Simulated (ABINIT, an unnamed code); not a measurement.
# Converging GW for SrCd2P2 (P-3m1) in ABINIT

What does each rung of G0W0 on SrCd2P2 (P-3m1) cost, and what does it buy?

Method: LDA and many-body steps on it, plane waves, in ABINIT 10.8.3.

**1. Starting point**

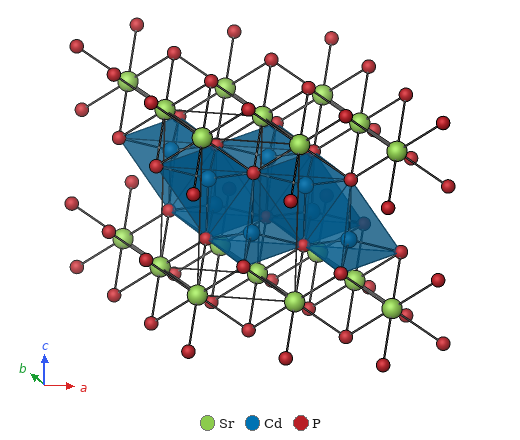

The cell as given, slightly off an axis (strontium green, cadmium blue, phosphorus red). 2×2×1 cells are drawn. Some periodic images of atoms are drawn too.

The cell and positions are those that the Materials Project relaxed with its own functionals (PBE, PBE+U or r2SCAN), kept fixed.

**2. Empty states on the mesh, 3×3×2 mesh, 333 bands**

This step: ABINIT 10.8.3; DFT, LDA, plane waves, norm-conserving pseudopotentials.

The sums over transitions need many empty states on a uniform mesh; this step solves for them.

run.abi

```
acell 3*1.0 Angstrom
rprim 
  4.359522220972 0.000000000007 0.000000000000
  -2.179761110492 3.775456991721 0.000000000000
  0.000000000000 0.000000000000 7.311534070000
ntypat 3
znucl 38 48 15
natom 5
typat 1 2 2 3 3
xred 
  0.000000000000 0.000000000000 0.000000000000
  0.333333333333 0.666666666667 0.634871280000
  0.666666666667 0.333333333333 0.365128720000
  0.666666666667 0.333333333333 0.745674790000
  0.333333333333 0.666666666667 0.254325210000
pp_dirpath "pseudos"
pseudos "Sr.upf, Cd.upf, P.upf"
ecut 47
ngkpt 3 3 2
nshiftk 1
shiftk 0 0 0
kptopt 1
chksymbreak 0
iscf -2
irdden 1
istwfk *1
nband 333
nbdbuf 30
tolwfr 1e-09
nstep 60
prtvol 0
indata_prefix "in"
outdata_prefix "out"
tmpdata_prefix "tmp"
```

Launch:

```sh
$ OMP_NUM_THREADS=1 mpirun -n 6 abinit run.abi > log
```

Numbers of over 12 decimals in the logs are rounded to 6 here.

Log:

```text
.Version 10.8.3 of ABINIT. v10.8.2 released Aug 2026.

 Symmetries : space group P-3 m 1 (#164); Bravais hP (primitive hexag.)
[... echo of the input left out ...]
== DATASET  1 ==================================================================
-   mpi_nproc: 6, omp_nthreads: 1 (-1 if OMP is not activated)

--- !DatasetInfo
iteration_state: {dtset: 1, }
dimensions: {natom: 5, nkpt: 6, mband: 333, nsppol: 1, nspinor: 1, nspden: 1, mpw: 12546, }
cutoff_energies: {ecut:  47.0, pawecutdg:  -1.0, }
[...]
3.61736    3.62027    3.62027    3.62387    3.63691    3.63691    3.68397    3.68397
   3.68695    3.68843    3.69550    3.70186    3.71792    3.72192    3.72200    3.72491
   3.73056    3.73058    3.77042    3.77205    3.77314
 prteigrs : prtvol=0 or 1, do not print more k-points.

== END DATASET(S) ==============================================================
================================================================================

 -outvars: echo values of variables after computation  --------
            nband         333
             nkpt           6
          spgroup         164
 [... the other variables as echoed above ...]

 Calculation completed.
```

Elapsed: 7.2 min, on 6 MPI ranks of Intel Xeon at 2.60GHz (Ice Lake), shared host; peak memory 1 GiB.

Numbers from this step:

```yaml
gap: 0.5089 eV
k_of_the_valence_top: 0, 0, 0
k_of_the_conduction_bottom: 0, 0, 0
least_direct_gap: 0.5089 eV
k_points_computed: 6
lowest_point_of_the_top_converged_band_above_the_valence_top: 88.0857 eV
```

On this mesh the gap is 0.509 eV.

The density comes from a self-consistent run that is not shown.

**3. Screening, 3×3×2 mesh, 64 bands, screening to 76.2 eV**

The RPA dielectric matrix is built and inverted for each q.

This step: RPA screening on LDA, plane waves, norm-conserving pseudopotentials.

run.abi: that of step 2 with these lines changed.

```diff
@@ -23,10 +23,11 @@
 chksymbreak 0
-iscf -2
-irdden 1
 istwfk *1
-nband 333
-nbdbuf 30
-tolwfr 1e-09
-nstep 60
-prtvol 0
+occopt 1
+irdwfk 1
+optdriver 3
+nband 64
+ecuteps 2.8
+inclvkb 2
+awtr 1
+symchi 1
 indata_prefix "in"
```

Launch:

```sh
$ OMP_NUM_THREADS=1 mpirun -n 8 abinit run.abi > log
```

Log:

```text
.Version 10.8.3 of ABINIT. v10.8.2 released Aug 2026.

 Symmetries : space group P-3 m 1 (#164); Bravais hP (primitive hexag.)
[... echo of the input left out ...]
== DATASET  1 ==================================================================
-   mpi_nproc: 8, omp_nthreads: 1 (-1 if OMP is not activated)

--- !DatasetInfo
iteration_state: {dtset: 1, }
dimensions: {natom: 5, nkpt: 6, mband: 64, nsppol: 1, nspinor: 1, nspden: 1, mpw: 12546, }
cutoff_energies: {ecut:  47.0, pawecutdg:  -1.0, }
electrons: {nelect:   6.00000000E+01, charge:   0.00000000E+00, occopt:   1.00000000E+00, tsmear:   1.00000000E-02, }

 SCREENING: Calculation of the susceptibility and dielectric matrices

 Based on a program developped by R.W. Godby, V. Olevano, G. Onida, and L. Reining.
 Incorporated in ABINIT by V. Olevano, G.-M. Rignanese, and M. Torrent.
.Using double precision arithmetic ; gwpc =  8

[... cell and pseudopotentials left out ...]
--------------------------------------------------------------------------------

 ==== K-mesh for the wavefunctions ====
 Number of points in the irreducible wedge :     6
[... list of points left out ...]
 Together with 12 symmetry operations and time-reversal symmetry
 yields    18 points in the full Brillouin Zone.

 ==== Q-mesh for the screening function ====
 Number of points in the irreducible wedge :     6
[... list of points left out ...]
 Together with 12 symmetry operations and time-reversal symmetry
 yields    18 points in the full Brillouin Zone.

 setmesh: FFT mesh size selected  =    27x   27x   54
          total number of points  =        39366

 vcoul_init : cutoff-mode = AUXILIARY_FUNCTION
 q-points for optical limit:   1
     1)      0.000010    0.000020    0.000030

- screening: taking advantage of time-reversal symmetry
- Maximum band index for partially occupied states nbvw = 30
- Remaining bands to be divided among processors   nbcw = 34
- Number of bands treated by each node ~4

 Number of electrons calculated from density =   60.0000; Expected =   60.0000
 average of density, n =  0.073882
 r_s =    1.4784
 omega_plasma =   26.2195 [eV]

 calculating chi0 at frequencies [eV] :
  1    0.000000E+00    0.000000E+00
  2    0.000000E+00    2.621950E+01

--------------------------------------------------------------------------------
  q-point number  1        q = ( 0.000000, 0.000000, 0.000000) [r.l.u.]
--------------------------------------------------------------------------------
[... chi0 elements left out ...]
 For q-point:  0.000010 0.000020 0.000030
  dielectric constant =  95.7516
  dielectric constant without local fields = 104.0281

  Average fulfillment of the sum rule on Im[epsilon] for q-point    1 :     28.15  [%]
[... wings left out ...]
  q-point number  2        q = ( 0.333333, 0.000000, 0.000000) [r.l.u.]
--------------------------------------------------------------------------------
[... chi0 elements left out ...]
  Average fulfillment of the sum rule on Im[epsilon] for q-point    2 :     33.32  [%]

 [... 4 further q-points ...]
```

Elapsed: 20 s, on 8 MPI ranks; peak memory 2.5 GiB; 2.7 min of CPU time.

Numbers from this step:

```
ε∞ with local fields, on this mesh, along the program's q direction : 95.75
the same without local fields                                       : 104.0
plasma frequency                                                    : 26.22 eV
plane waves in the screening matrix                                 : 161
```

Local fields lower ε∞ by 8 %. The value itself is an artefact of the mesh, where one narrow direct gap carries too much weight.

**4. 64 bands, 76.2 eV**

The self-energy is evaluated for the states that the input lists, and the levels follow from it, in one-shot runs by the linearised quasiparticle equation.

This step: G0W0 on LDA, plane waves, norm-conserving pseudopotentials.

run.abi: that of step 3 with these lines changed.

```diff
@@ -26,8 +26,15 @@
 irdwfk 1
-optdriver 3
+optdriver 4
 nband 64
+gwcalctyp 0
+ecutsigx 47
+symsigma 1
+nkptgw 1
+kptgw 
+  0.0000000000 0.0000000000 0.0000000000
+bdgw 
+  29 32
 ecuteps 2.8
-inclvkb 2
-awtr 1
-symchi 1
+irdscr 1
+ppmodel 1
 indata_prefix "in"
```

Log:

```text
.Version 10.8.3 of ABINIT. v10.8.2 released Aug 2026.

 Symmetries : space group P-3 m 1 (#164); Bravais hP (primitive hexag.)
[... echo of the input left out ...]
== DATASET  1 ==================================================================
-   mpi_nproc: 8, omp_nthreads: 1 (-1 if OMP is not activated)

--- !DatasetInfo
iteration_state: {dtset: 1, }
dimensions: {natom: 5, nkpt: 6, mband: 64, nsppol: 1, nspinor: 1, nspden: 1, mpw: 12546, }
cutoff_energies: {ecut:  47.0, pawecutdg:  -1.0, }
electrons: {nelect:   6.00000000E+01, charge:   0.00000000E+00, occopt:   1.00000000E+00, tsmear:   1.00000000E-02, }

 SIGMA: Calculation of the GW corrections

 Based on a program developped by R.W. Godby, V. Olevano, G. Onida, and L. Reining.
 Incorporated in ABINIT by V. Olevano, G.-M. Rignanese, and M. Torrent.
.Using double precision arithmetic ; gwpc =  8

[... cell and pseudopotentials left out ...]
--------------------------------------------------------------------------------

 ==== K-mesh for the wavefunctions ====
 Number of points in the irreducible wedge :     6
[... list of points left out ...]
 Together with 12 symmetry operations and time-reversal symmetry
 yields    18 points in the full Brillouin Zone.

 ==== Q-mesh for screening function ====
 Number of points in the irreducible wedge :     6
[... list of points left out ...]
 Together with 12 symmetry operations and time-reversal symmetry
 yields    18 points in the full Brillouin Zone.

 vcoul_init : cutoff-mode = AUXILIARY_FUNCTION
 q-points for optical limit:   1
     1)      0.000010    0.000020    0.000030
 setmesh: FFT mesh size selected  =    45x   45x   90
          total number of points  =       182250

 Number of electrons calculated from density =   60.0000; Expected =   60.0000
 average of density, n =  0.073882
 r_s =    1.4784
 omega_plasma =   26.2195 [eV]

 === KS Band Gaps ===
  >>>> For spin  1
   Minimum direct gap =   0.5089 [eV], located at k-point      :   0.0000  0.0000  0.0000
   Fundamental gap    =   0.5089 [eV], Top of valence bands at :   0.0000  0.0000  0.0000
                                       Bottom of conduction at :   0.0000  0.0000  0.0000
 SIGMA fundamental parameters:
 PLASMON POLE MODEL  1
 number of plane-waves for SigmaX                12505
 number of plane-waves for SigmaC and W            161
 number of plane-waves for wavefunctions         12505
 number of bands                                    64
 number of independent spin polarizations            1
 number of spinorial components                      1
 number of k-points in IBZ                           6
 number of q-points in IBZ                           6
 number of symmetry operations                      12
 number of k-points in BZ                           18
 number of q-points in BZ                           18
 number of frequencies for dSigma/dE                 9
 frequency step for dSigma/dE [eV]                0.25
 number of omega for Sigma on real axis              0
 max omega for Sigma on real axis  [eV]           0.00
 zcut for avoiding poles [eV]                     0.10

 EPSILON^-1 parameters (SCR file):
 dimension of the eps^-1 matrix on file            161
 dimension of the eps^-1 matrix used               161
 number of plane-waves for wavefunctions         12505
 number of bands                                    64
 number of q-points in IBZ                           6
 number of frequencies                               2
 number of real frequencies                          1
 number of imag frequencies                          1

 matrix elements of self-energy operator (all in [eV])

 Perturbative Calculation

--- !SelfEnergy_ee
iteration_state: {dtset: 1, }
kpoint     : [   0.000,    0.000,    0.000, ]
spin       : 1
KS_gap     :    0.509
QP_gap     :    1.252
Delta_QP_KS:    0.743
data: !SigmaeeData |
     Band     E0 <VxcDFT>   SigX SigC(E0)      Z dSigC/dE  Sig(E)    E-E0       E
       29   6.796 -13.067 -14.871   2.230   0.779  -0.284 -12.735   0.332   7.128
       30   6.796 -13.067 -14.871   2.230   0.779  -0.284 -12.735   0.332   7.128
       31   7.305 -10.816  -6.518  -2.948   0.796  -0.256  -9.742   1.074   8.379
       32   7.520 -12.469  -8.044  -2.728   0.798  -0.254 -11.116   1.354   8.874

== END DATASET(S) ==============================================================
================================================================================

 -outvars: echo values of variables after computation  --------
           etotal      0.0000000000E+00
            nband          64
             nkpt           6
          spgroup         164
 [... the other variables as echoed above ...]

 Calculation completed.
```

Wall time 5.8 s (8 MPI ranks); peak memory 0.41 GiB; 45 s of CPU time.

Numbers from this step:

```
G0W0 gap on the points computed              : 1.251 eV
starting gap on the mesh                     : 0.5089 eV
k of the valence top                         : 0, 0, 0
k of the conduction bottom                   : 0, 0, 0
Z at the valence top                         : 0.779
Z at the conduction bottom                   : 0.796
least direct G0W0 gap on the computed points : 1.251 eV
```

The gap on the mesh goes from 0.51 eV to 1.25 eV, a correction of +0.74 eV.

**5. Screening, 3×3×2 mesh, 141 bands, screening to 141.5 eV**

This step: RPA screening on LDA, plane waves, norm-conserving pseudopotentials.

run.abi: that of step 4 with these lines changed.

```diff
@@ -26,15 +26,8 @@
 irdwfk 1
-optdriver 4
-nband 64
-gwcalctyp 0
-ecutsigx 47
-symsigma 1
-nkptgw 1
-kptgw 
-  0.0000000000 0.0000000000 0.0000000000
-bdgw 
-  29 32
-ecuteps 2.8
-irdscr 1
-ppmodel 1
+optdriver 3
+nband 141
+ecuteps 5.2
+inclvkb 2
+awtr 1
+symchi 1
 indata_prefix "in"
```

Log:

```text
.Version 10.8.3 of ABINIT. v10.8.2 released Aug 2026.

 Symmetries : space group P-3 m 1 (#164); Bravais hP (primitive hexag.)
[... echo of the input left out ...]
== DATASET  1 ==================================================================
-   mpi_nproc: 8, omp_nthreads: 1 (-1 if OMP is not activated)

--- !DatasetInfo
iteration_state: {dtset: 1, }
dimensions: {natom: 5, nkpt: 6, mband: 141, nsppol: 1, nspinor: 1, nspden: 1, mpw: 12546, }
cutoff_energies: {ecut:  47.0, pawecutdg:  -1.0, }
electrons: {nelect:   6.00000000E+01, charge:   0.00000000E+00, occopt:   1.00000000E+00, tsmear:   1.00000000E-02, }

 SCREENING: Calculation of the susceptibility and dielectric matrices

 Based on a program developped by R.W. Godby, V. Olevano, G. Onida, and L. Reining.
 Incorporated in ABINIT by V. Olevano, G.-M. Rignanese, and M. Torrent.
.Using double precision arithmetic ; gwpc =  8

[... cell and pseudopotentials left out ...]
--------------------------------------------------------------------------------

 ==== K-mesh for the wavefunctions ====
 Number of points in the irreducible wedge :     6
[... list of points left out ...]
 Together with 12 symmetry operations and time-reversal symmetry
 yields    18 points in the full Brillouin Zone.

 ==== Q-mesh for the screening function ====
 Number of points in the irreducible wedge :     6
[... list of points left out ...]
 Together with 12 symmetry operations and time-reversal symmetry
 yields    18 points in the full Brillouin Zone.

 setmesh: FFT mesh size selected  =    30x   30x   60
          total number of points  =        54000

 vcoul_init : cutoff-mode = AUXILIARY_FUNCTION
 q-points for optical limit:   1
     1)      0.000010    0.000020    0.000030

- screening: taking advantage of time-reversal symmetry
- Maximum band index for partially occupied states nbvw = 30
- Remaining bands to be divided among processors   nbcw = 111
- Number of bands treated by each node ~13

 Number of electrons calculated from density =   60.0000; Expected =   60.0000
 average of density, n =  0.073882
 r_s =    1.4784
 omega_plasma =   26.2195 [eV]

 calculating chi0 at frequencies [eV] :
  1    0.000000E+00    0.000000E+00
  2    0.000000E+00    2.621950E+01

--------------------------------------------------------------------------------
  q-point number  1        q = ( 0.000000, 0.000000, 0.000000) [r.l.u.]
--------------------------------------------------------------------------------
[... chi0 elements left out ...]
 For q-point:  0.000010 0.000020 0.000030
  dielectric constant =  96.2407
  dielectric constant without local fields = 104.1342

  Average fulfillment of the sum rule on Im[epsilon] for q-point    1 :     52.73  [%]
[... wings left out ...]
  q-point number  2        q = ( 0.333333, 0.000000, 0.000000) [r.l.u.]
--------------------------------------------------------------------------------
[... chi0 elements left out ...]
  Average fulfillment of the sum rule on Im[epsilon] for q-point    2 :     57.05  [%]

 [... 4 further q-points ...]
```

Wall time 69 s (8 MPI ranks); peak memory 3.4 GiB; 9.2 min of CPU time.

Numbers from this step:

```
ε∞ with local fields, on this mesh, along the program's q direction : 96.24
the same without local fields                                       : 104.1
plasma frequency                                                    : 26.22 eV
plane waves in the screening matrix                                 : 465
```

(Continued in part 2 of 2.)

[Paths, hosts, dates, memory and timing lines, banners, echoed tables and standing remarks are left out of the program output.]

[Logs are printed without paths, hosts, clocks, repeated set-up lines and the standing remarks that a program may print on its own settings, such as how far it seeks lower states.]

[Runs of the session that timed out or met a known fault of the program may be left out.]

[Hosts, paths, dates, database ids (printed as entryN), source tags and the programs' standing remarks are cut or masked in the printed files.]

[G0W0 gaps are taken among the corrected bands and points alone; a level outside them can change the order at an edge.]

[Where the unnamed code stands beside ABINIT at settings called matched, ABINIT's density can come from a denser mesh and the files from another edition; pairs whose starting gaps differed by over 0.03 eV were left out, so agreement reads better than it is.]
